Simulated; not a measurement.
# CsI: Seebeck coefficient of holes and electrons

CsI, cubic, space group Pm3̄m (No. 221), a = 4.567 Å. The bands were computed in Quantum ESPRESSO with PBE on 12 × 12 × 12 k-points. The Boltzmann equation is solved for rigid bands with a constant relaxation time τ.

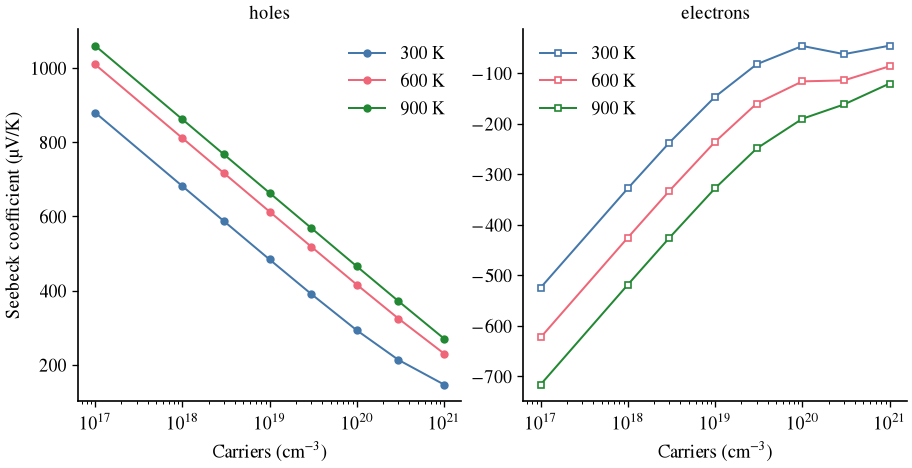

**Which carriers give the larger |S| at 300 K and 10²⁰ cm⁻³?** Holes: 293 µV/K against 46 µV/K.

**What is S of holes at 10¹⁹ cm⁻³ and 300 K?** About 484 µV/K.

**What does heating to 900 K do to it?** |S| rises to 663 µV/K.

**Why does |S| fall with doping?** More carriers bring the Fermi level closer to the band of the holes or into it, so that each carries less energy relative to the Fermi level.

Spin–orbit coupling is left out; it would split the bands at the edges, which can change the curves for holes most.

Measured cost of this study's runs, whether or not they are used above (CsI, 2 atoms), on shared hosts:

| program | run | level | k-mesh | cutoff | dense mesh | hardware | runs | wall time |
| --- | --- | --- | --- | --- | --- | --- | --- | --- |
| Quantum ESPRESSO's pw.x | SCF | PBE | 4×4×4 | 70 Ry | – | 4 MPI ranks of Arm Neoverse V1 | 7 | 4.5 to 7.7 s each |
| Quantum ESPRESSO's pw.x | SCF | PBE | 6×6×6 | 70 Ry | – | 4 MPI ranks of Arm Neoverse V1 | 1 | 9.3 s |
| Quantum ESPRESSO's pw.x | states at fixed density | PBE | 14×14×14 | 70 Ry | 14×14×14 | 4 MPI ranks of Arm Neoverse V1 | 1 | 56 s |
| Quantum ESPRESSO's pw.x | bands at fixed density | PBE | – | 70 Ry | – | 4 MPI ranks of Arm Neoverse V1 | 7 | 4.2 to 95 s each |
| Quantum ESPRESSO's ph.x | phonons by linear response | PBE | 6×6×6 | 70 Ry | – | 4 MPI ranks of Arm Neoverse V1 | 1 | 1.9 min |
| Quantum ESPRESSO's dynmat.x | zone-centre modes, IR and Raman | PBE | 6×6×6 | 70 Ry | – | 1 thread of Arm Neoverse V1 | 2 | 0.46 to 0.47 s each |
| Quantum ESPRESSO's pw.x | SCF | PBE, spin-orbit | 6×6×6 | 70 Ry | – | 4 MPI ranks of Arm Neoverse V1 | 1 | 32 s |
| Quantum ESPRESSO's pw.x | states at fixed density | PBE, spin-orbit | 10×10×10 | 70 Ry | 10×10×10 | 4 MPI ranks of Arm Neoverse V1 | 1 | 2 min |
| Quantum ESPRESSO's pw.x | bands at fixed density | PBE, spin-orbit | – | 70 Ry | – | 4 MPI ranks of Arm Neoverse V1 | 1 | 7.5 min |
| Quantum ESPRESSO's pw.x | SCF | PBE | 6×6×6 | 40 Ry | – | 4 MPI ranks of Arm Neoverse V1 | 1 | 5.9 s |
| Quantum ESPRESSO's pw.x | states at fixed density | PBE | 12×12×12 | 40 Ry | 12×12×12 | 4 MPI ranks of Arm Neoverse V1 | 1 | 14 s |
| Quantum ESPRESSO's pw.x | bands at fixed density | PBE | – | 40 Ry | – | 4 MPI ranks of Arm Neoverse V1 | 1 | 26 s |

Each time is that of one step. Some steps read the files of earlier runs, which need not all be listed here.

[This study's Quantum ESPRESSO runs used version 7.5.]
